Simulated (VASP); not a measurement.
## GaN: band edges, masses and strain

Aim: the gap of GaN, the masses at its band edges and their response to strain. The start is a computed cell from the Materials Project.

Calculated with VASP 6.6.1; PBEsol; plane waves and PAW (Ga_d, N), in the first sound run; inputs show where later runs differ.

### 1. Starting point

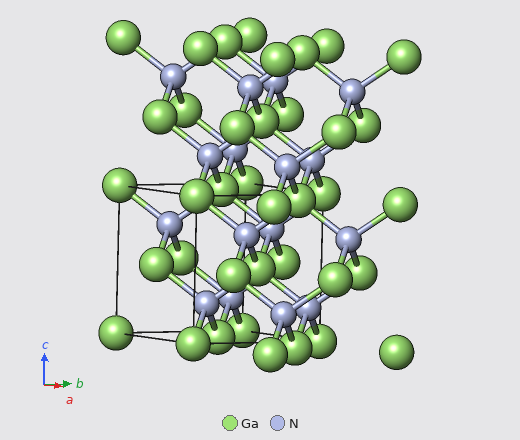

The cell as given, slightly off an axis (gallium green, nitrogen light blue). 2×1×2 cells are drawn. This picture shows the conventional cell, with its axes. Bonds to atoms that aren't drawn are left out. Some periodic images of atoms are drawn too.

Coordinates:

```cif
data_structure
_symmetry_space_group_name_H-M 'F-43m'
_symmetry_Int_Tables_number 216
_cell_length_a 4.5070
_cell_length_b 4.5070
_cell_length_c 4.5070
_cell_angle_alpha 90.000
_cell_angle_beta 90.000
_cell_angle_gamma 90.000
_cell_volume 91.55
loop_
_atom_site_label
_atom_site_type_symbol
_atom_site_symmetry_multiplicity
_atom_site_Wyckoff_symbol
_atom_site_fract_x
_atom_site_fract_y
_atom_site_fract_z
_atom_site_occupancy
Ga1 Ga 4 a 0.00000 0.00000 0.00000 1
N1 N 4 d 0.25000 0.25000 0.75000 1
```

### 2. Relaxation of the atoms

The cell is kept as given; the atoms are relaxed first, so that no residual force shifts the band edges.

INCAR reads:

```
SYSTEM = GaN
PREC = Accurate
ENCUT = 520
EDIFF = 1E-06
NELM = 100
ISMEAR = 0
SIGMA = 0.02
LREAL = .FALSE.
ALGO = Normal
GGA = PS
NBANDS = 15
LORBIT = 11
LWAVE = .FALSE.
LCHARG = .FALSE.
KPAR = 4
IBRION = 2
NSW = 40
ISIF = 2
EDIFFG = -0.005
```

POSCAR reads:

```
GaN
1.0
    0.0000000000      2.2535010000      2.2535010000
    2.2535010000      0.0000000000      2.2535010000
    2.2535010000      2.2535010000      0.0000000000
Ga N
1 1
Direct
    0.0000000000      0.0000000000      0.0000000000
    0.2500000000      0.2500000000      0.2500000000
```

KPOINTS reads:

```
Automatic mesh
0
Gamma
10 10 10
0 0 0
```

PAW data sets: Ga_d and N (PBE family, release 64).

Run with:

```sh
$ mpirun -np 4 vasp_std
```

The program printed:

```text
[banner, memory and clock lines left out]
running    4 mpi-ranks, on    1 nodes
 distrk:  each k-point on    1 cores,    4 groups
 distr:  one band on    1 cores,    1 groups

 POSCAR found type information on POSCAR GaN
 POSCAR found :  2 types and       2 ions
|                                                                             |
|               ----> ADVICE to this user running VASP <----                  |
|                                                                             |
|     You enforced a specific xc type in the INCAR file but a different       |
|     [... a line on the potential file left out ...]
|     I HOPE YOU KNOW WHAT YOU ARE DOING!                                     |
|                                                                             |

 LDA part: xc-table for (Slater+PW92), standard interpolation
 POSCAR, INCAR and KPOINTS ok, starting setup
 FFT: planning ... GRIDC
 FFT: planning ... GRID_SOFT
 FFT: planning ... GRID
 WAVECAR not read
 entering main loop
       N       E                     dE             d eps       ncg     rms          rms(c)
DAV:   1     0.818235370539E+02    0.81824E+02   -0.95356E+03  1552   0.216E+03
DAV:   2    -0.914851506935E+01   -0.90972E+02   -0.84809E+02  1641   0.331E+02
DAV:   3    -0.148600033247E+02   -0.57115E+01   -0.56888E+01  1599   0.743E+01
DAV:   4    -0.149274072864E+02   -0.67404E-01   -0.67396E-01  1754   0.868E+00
DAV:   5    -0.149284065390E+02   -0.99925E-03   -0.99925E-03  1691   0.947E-01    0.720E+00
DAV:   6    -0.131554605243E+02    0.17729E+01   -0.45003E+00  2122   0.418E+01    0.266E+00
DAV:   7    -0.131439700123E+02    0.11491E-01   -0.27101E-01  1550   0.610E+00    0.171E+00
DAV:   8    -0.131272103185E+02    0.16760E-01   -0.55540E-02  1753   0.278E+00    0.720E-01
DAV:   9    -0.131236477876E+02    0.35625E-02   -0.12609E-02  2089   0.244E+00    0.181E-01
DAV:  10    -0.131237894120E+02   -0.14162E-03   -0.12588E-03  1701   0.502E-01    0.100E-01
DAV:  11    -0.131237467854E+02    0.42627E-04   -0.14851E-04  2101   0.210E-01    0.555E-03
DAV:  12    -0.131237487411E+02   -0.19557E-05   -0.14114E-05  1648   0.427E-02    0.199E-03
DAV:  13    -0.131237487274E+02    0.13747E-07   -0.36399E-07  1083   0.726E-03
   1 F= -.13123749E+02 E0= -.13123749E+02  d E =-.131237E+02
 curvature:   0.00 expect dE= 0.000E+00 dE for cont linesearch  0.000E+00
 trial: gam= 0.00000 g(F)=  0.321E-45 g(S)=  0.000E+00 ort = 0.000E+00 (trialstep = 0.100E+01)
 search vector abs. value=  0.100E-09
 reached required accuracy - stopping structural energy minimisation
```

The job ended after 6.2 s (4 MPI ranks of AMD EPYC 7R43, shared host; peak memory 0.46 GiB).

The logs omit lines about the potential files and the build; timing stands in the text.

OUTCAR, selected parts (step 2):

```text
ion  position               nearest neighbor table
   1  0.000  0.000  0.000-   2 1.95   2 1.95   2 1.95   2 1.95
   2  0.250  0.250  0.250-   1 1.95   1 1.95   1 1.95   1 1.95

  LATTYP: Found a face centered cubic cell.
 ALAT       =     4.5070020000

 Subroutine GETGRP returns: Found 24 space group operations
 (whereof 24 operations were pure point group operations)

The static configuration has the point symmetry T_d .

 Found     47 irreducible k-points:

   k-points           NKPTS =     47   k-points in BZ     NKDIM =     47   number of bands    NBANDS=     15

   dimension x,y,z NGX =    24 NGY =   24 NGZ =   24
   dimension x,y,z NGXF=    48 NGYF=   48 NGZF=   48

   ENCUT  =  520.0 eV  38.22 Ry    6.18 a.u.   5.93  5.93  5.93*2*pi/ulx,y,z

   NELECT =      18.0000    total number of electrons

 k-points in reciprocal lattice and weights: Automatic mesh
   0.00000000  0.00000000  0.00000000       0.001
   0.10000000  0.00000000  0.00000000       0.008
   0.20000000  0.00000000  0.00000000       0.008
   0.30000000  0.00000000  0.00000000       0.008
   0.40000000  0.00000000  0.00000000       0.008
   0.50000000  0.00000000  0.00000000       0.004
   0.10000000  0.10000000  0.00000000       0.006
   0.20000000  0.10000000  0.00000000       0.024
   0.30000000  0.10000000  0.00000000       0.024
[...]
-0.30000000  0.40000000  0.20000000       0.024
  -0.30000000  0.50000000  0.20000000       0.012

 average (electrostatic) potential at core
       1 -63.3395       2 -62.1901

 E-fermi :   5.2489

 k-point     1 :       0.0000    0.0000    0.0000
  band No.  band energies     occupation
    ...
      5      -7.9276      2.00000
      6      -7.9276      2.00000
      7       5.1477      2.00000
      8       5.1477      2.00000
      9       5.1477      2.00000
     10       6.8316      0.00000
     11      15.3518      0.00000
     12      15.3518      0.00000
     13      15.3518      0.00000
     14      22.5340      0.00000
    ...

 k-point     2 :       0.1000    0.0000    0.0000
  band No.  band energies     occupation
    ...
      5      -7.9289      2.00000
      6      -7.9289      2.00000
      7       4.0383      2.00000
      8       5.0397      2.00000
      9       5.0397      2.00000
     10       7.6931      0.00000
     11      14.8490      0.00000
     12      15.5174      0.00000
     13      15.5174      0.00000
     14      22.5138      0.00000
    ...

 k-point     3 :       0.2000    0.0000    0.0000
  band No.  band energies     occupation
    ...
      5      -7.9277      2.00000
      6      -7.9277      2.00000
      7       2.2181      2.00000
      8       4.7743      2.00000
      9       4.7743      2.00000
     10       8.7640      0.00000
     11      14.0703      0.00000
     12      15.7842      0.00000
     13      15.7842      0.00000
     14      21.3960      0.00000
    ...

  Total       -0.2006607     -0.2006607     -0.2006607     -0.0000000     -0.0000000      0.0000000
  in kB      -14.0465475    -14.0465475    -14.0465475     -0.0000000     -0.0000000      0.0000000
  external PRESSURE =     -14.0465475 kB  Pullay stress =       0.0000000 kB

  energy-cutoff  :      520.00
  volume of cell :       22.89
      direct lattice vectors                 reciprocal lattice vectors
     0.000000000  2.253501000  2.253501000    -0.221876982  0.221876982  0.221876982
     2.253501000  0.000000000  2.253501000     0.221876982 -0.221876982  0.221876982
     2.253501000  2.253501000  0.000000000     0.221876982  0.221876982 -0.221876982

 POSITION                                       TOTAL-FORCE (eV/Angst)
 -----------------------------------------------------------------------------------
      0.00000      0.00000      0.00000         0.000000     -0.000000      0.000000
      1.12675      1.12675      1.12675        -0.000000      0.000000     -0.000000
 -----------------------------------------------------------------------------------
    total drift:                                0.000001      0.000001      0.000001

  FREE ENERGIE OF THE ION-ELECTRON SYSTEM (eV)
  ---------------------------------------------------
  free  energy   TOTEN  =       -13.1237487274 eV

  energy  without entropy=      -13.1237487274  energy(sigma->0) =      -13.12374873

 reached required accuracy - stopping structural energy minimisation

 total charge
# of ion       s       p       d       tot
------------------------------------------
    1        0.792   0.905  10.179  11.875
    2        1.218   2.503   0.000   3.720
--------------------------------------------------
tot          2.010   3.407  10.179  15.595

[... 3 further parts left out ...]
```

CONTCAR:

```
GaN
   1.00000000000000
     0.0000000000000000    2.2535010000000000    2.2535010000000000
     2.2535010000000000    0.0000000000000000    2.2535010000000000
     2.2535010000000000    2.2535010000000000    0.0000000000000000
  Ga              N
     1     1
Direct
     0.0000000000000000    0.0000000000000000    0.0000000000000000
     0.2500000000000000    0.2500000000000000    0.2500000000000000
```

The gap is read on the k-mesh alone, so it is an upper bound where the band edges lie off the mesh. The PAW data sets were made with PBE, which is usual practice but a small mismatch for other functionals. The run keeps the 24 symmetry operations of its start, so it cannot find a distortion of lower symmetry.

The forces vanish from the start, and no atom moves.

Numbers from this step:

```yaml
scf_cycles: 13
electrons: 18
bands: 15
irreducible_k_points: 47
symmetry_operations: 24
free_energy_toten: -13.12 eV
fermi_energy: 5.249 eV
pressure: -1.405 GPa
metallic: no
valence_top_at_k: 0, 0, 0
conduction_bottom_at_k: 0, 0, 0
least_direct_gap_at_k: 0, 0, 0
gap_on_the_k_mesh: 1.684 eV
least_direct_gap_on_the_k_mesh: 1.684 eV
```

### 3. Bands on a dense mesh

A dense even mesh and a path are solved together, since either alone can miss a band edge.

INCAR: that of step 2 with these lines changed.

```diff
@@ -10,3 +10,3 @@
 GGA = PS
-NBANDS = 15
+NBANDS = 21
 LORBIT = 11
@@ -15,5 +15,2 @@
 KPAR = 4
-IBRION = 2
-NSW = 40
 ISIF = 2
-EDIFFG = -0.005
```

POSCAR is that of step 2.

KPOINTS reads:

```
Automatic mesh
0
Gamma
16 16 16
0 0 0
```

KPOINTS_OPT reads:

```
Line mode
24
Line-mode
Reciprocal
  0.00000000   0.00000000   0.00000000 GAMMA
  0.50000000   0.00000000   0.50000000 X

  0.50000000   0.00000000   0.50000000 X
  0.50000000   0.25000000   0.75000000 W

  0.50000000   0.25000000   0.75000000 W
  0.37500000   0.37500000   0.75000000 K

  0.37500000   0.37500000   0.75000000 K
  0.00000000   0.00000000   0.00000000 GAMMA

  0.00000000   0.00000000   0.00000000 GAMMA
  0.50000000   0.50000000   0.50000000 L

  0.50000000   0.50000000   0.50000000 L
  0.62500000   0.25000000   0.62500000 U

  0.62500000   0.25000000   0.62500000 U
  0.50000000   0.25000000   0.75000000 W

  0.50000000   0.25000000   0.75000000 W
  0.50000000   0.50000000   0.50000000 L

  0.50000000   0.50000000   0.50000000 L
  0.37500000   0.37500000   0.75000000 K

  0.62500000   0.25000000   0.62500000 U
  0.50000000   0.00000000   0.50000000 X
```

Run with:

```sh
$ mpirun -np 4 vasp_std
```

The program printed:

```text
[banner, memory and clock lines left out]
running    4 mpi-ranks, on    1 nodes
 distrk:  each k-point on    1 cores,    4 groups
 distr:  one band on    1 cores,    1 groups

 POSCAR found type information on POSCAR GaN
 POSCAR found :  2 types and       2 ions
 [... a notice as in an earlier step ...]

 LDA part: xc-table for (Slater+PW92), standard interpolation
 POSCAR, INCAR and KPOINTS ok, starting setup
 FFT: planning ... GRIDC
 FFT: planning ... GRID_SOFT
 FFT: planning ... GRID
 WAVECAR not read
 entering main loop
       N       E                     dE             d eps       ncg     rms          rms(c)
DAV:   1     0.105302301356E+03    0.10530E+03   -0.84924E+03  7318   0.153E+03
DAV:   2    -0.507070840380E+01   -0.11037E+03   -0.10029E+03  6267   0.334E+02
DAV:   3    -0.147940436669E+02   -0.97233E+01   -0.96201E+01  7077   0.711E+01
DAV:   4    -0.149273256325E+02   -0.13328E+00   -0.13323E+00  6957   0.883E+00
DAV:   5    -0.149283993963E+02   -0.10738E-02   -0.10737E-02  7108   0.776E-01    0.720E+00
DAV:   6    -0.131558183019E+02    0.17726E+01   -0.28844E+00  9542   0.299E+01    0.266E+00
DAV:   7    -0.131445754268E+02    0.11243E-01   -0.26128E-01  6675   0.437E+00    0.171E+00
DAV:   8    -0.131273223534E+02    0.17253E-01   -0.48365E-02  7258   0.174E+00    0.747E-01
DAV:   9    -0.131236516439E+02    0.36707E-02   -0.75546E-03  8019   0.147E+00    0.207E-01
DAV:  10    -0.131238589635E+02   -0.20732E-03   -0.11698E-03  6855   0.248E-01    0.200E-01
DAV:  11    -0.131238223821E+02    0.36581E-04   -0.35128E-05  8182   0.569E-02    0.421E-02
DAV:  12    -0.131238221887E+02    0.19339E-06   -0.48294E-06  6956   0.189E-02
   1 F= -.13123822E+02 E0= -.13123822E+02  d E =-.619281E-32
 Start KPOINTS_OPT (optional k-point list driver)
k-point batch [1-145\240]
       N       E                     dE             ncg
DAV:   1     0.455068216283E+04   -0.84626E+05     7388
DAV:   2    -0.109512093030E+05   -0.15502E+05     6330
DAV:   3    -0.122804585469E+05   -0.13292E+04     7032
DAV:   4    -0.122978077166E+05   -0.17349E+02     7004
DAV:   5    -0.122979416306E+05   -0.13391E+00     7145
DAV:   6    -0.122979447570E+05   -0.31264E-02     7273
DAV:   7    -0.122979448540E+05   -0.96997E-04     7208
DAV:   8    -0.122979448567E+05   -0.27436E-05     5424
DAV:   9    -0.122979448570E+05   -0.31041E-06     4757
k-point batch [146-240\240]
       N       E                     dE             ncg
DAV:   1     0.287832297667E+05   -0.74397E+05     4890
DAV:   2     0.187339616347E+05   -0.10049E+05     4069
DAV:   3     0.178905375573E+05   -0.84342E+03     4795
DAV:   4     0.178794383839E+05   -0.11099E+02     4555
DAV:   5     0.178793526683E+05   -0.85716E-01     4809
DAV:   6     0.178793505503E+05   -0.21181E-02     4836
DAV:   7     0.178793504875E+05   -0.62806E-04     4733
DAV:   8     0.178793504855E+05   -0.19361E-05     3760
DAV:   9     0.178793504853E+05   -0.20005E-06     3149
```

Run time: 46 s. Hardware: 4 MPI ranks; peak memory 0.73 GiB.

OUTCAR, selected parts (step 3):

```text
The static configuration has the point symmetry T_d .

 Found    145 irreducible k-points:

   k-points           NKPTS =    145   k-points in BZ     NKDIM =    145   number of bands    NBANDS=     21

   NELECT =      18.0000    total number of electrons

 E-fermi :   5.3045

 k-point     1 :       0.0000    0.0000    0.0000
  band No.  band energies     occupation
    ...
      5      -7.9272      2.00000
      6      -7.9272      2.00000
      7       5.1464      2.00000
      8       5.1464      2.00000
      9       5.1464      2.00000
     10       6.8308      0.00000
     11      15.3521      0.00000
     12      15.3521      0.00000
     13      15.3521      0.00000
     14      22.5341      0.00000
    ...

 k-point     2 :       0.0625    0.0000    0.0000
  band No.  band energies     occupation
    ...
      5      -7.9278      2.00000
      6      -7.9278      2.00000
      7       4.6196      2.00000
      8       5.1029      2.00000
      9       5.1029      2.00000
     10       7.2610      0.00000
     11      15.1310      0.00000
     12      15.4218      0.00000
     13      15.4218      0.00000
     14      22.7072      0.00000
    ...

  Total       -0.2245565     -0.2245565     -0.2245565      0.0000000      0.0000000     -0.0000000
  in kB      -15.7192932    -15.7192932    -15.7192932      0.0000000      0.0000000     -0.0000000
  external PRESSURE =     -15.7192932 kB  Pullay stress =       0.0000000 kB

 POSITION                                       TOTAL-FORCE (eV/Angst)
 -----------------------------------------------------------------------------------
      0.00000      0.00000      0.00000        -0.000000     -0.000000     -0.000000
      1.12675      1.12675      1.12675         0.000000      0.000000      0.000000
 -----------------------------------------------------------------------------------
    total drift:                                0.000001      0.000001      0.000001

  FREE ENERGIE OF THE ION-ELECTRON SYSTEM (eV)
  ---------------------------------------------------
  free  energy   TOTEN  =       -13.1238221887 eV

  energy  without entropy=      -13.1238221887  energy(sigma->0) =      -13.12382219

 total charge
# of ion       s       p       d       tot
------------------------------------------
    1        0.792   0.904  10.179  11.875
    2        1.218   2.503   0.000   3.721
--------------------------------------------------
tot          2.010   3.407  10.179  15.596

[... 6 parts as in an earlier step ...]

[... 6 further parts left out ...]
```

This step gave:

```yaml
scf_cycles: 12
bands: 21
irreducible_k_points: 145
fermi_energy: 5.304 eV
pressure: -1.572 GPa
least_gap_on_mesh_and_path: 1.683 eV
least_direct_gap_on_mesh_and_path: 1.684 eV
```

The electronic bands at the labelled points (eV, zero at the valence-band top; v1 is the highest filled band, c1 the lowest empty one):

```
    point     v3     v2     v1    c1     c2
        Γ   0.00   0.00   0.00  1.68  10.20
        X  -6.18  -2.73  -2.73  3.23   6.56
        W  -5.75  -3.74  -3.70  6.12   8.36
        K  -5.92  -4.31  -2.20  4.88   7.81
        Γ   0.00   0.00   0.00  1.68  10.20
        L  -7.11  -0.98  -0.98  4.56   8.63
        U  -5.92  -4.31  -2.20  4.88   7.81
        W  -5.75  -3.74  -3.70  6.12   8.36
        L  -7.11  -0.98  -0.98  4.56   8.63
        K  -5.92  -4.31  -2.20  4.88   7.81
jump to U  -5.92  -4.31  -2.20  4.88   7.81
        X  -6.18  -2.73  -2.73  3.23   6.56
```

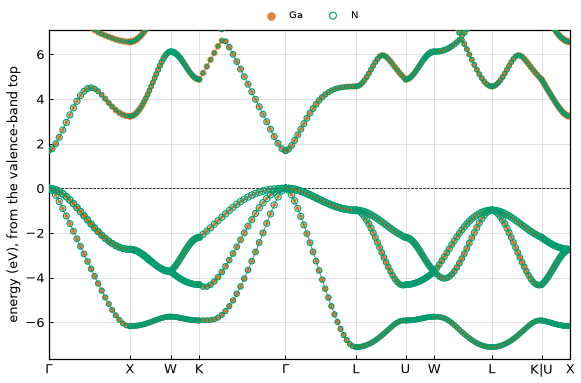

Electronic bands along the path; dots are coloured as in the legend, and their area grows with the weight.

The path shows a direct gap of 1.68 eV (valence top at Γ, conduction bottom at Γ).

[end of part 1 of 7]

[Lines on the potential files, build, host, timing and source positions are cut from VASP's logs without a mark.]

[Logs are printed without paths, hosts, clocks, repeated set-up lines and the standing remarks that a program may print on its own settings, such as how far it seeks lower states.]

[Hosts, paths, dates, database ids (printed as entryN), source tags and the programs' standing remarks are cut or masked in the printed files.]

[In band tables of VASP the shares of atoms and orbitals are scaled to a sum of 1 inside the atoms' spheres.]
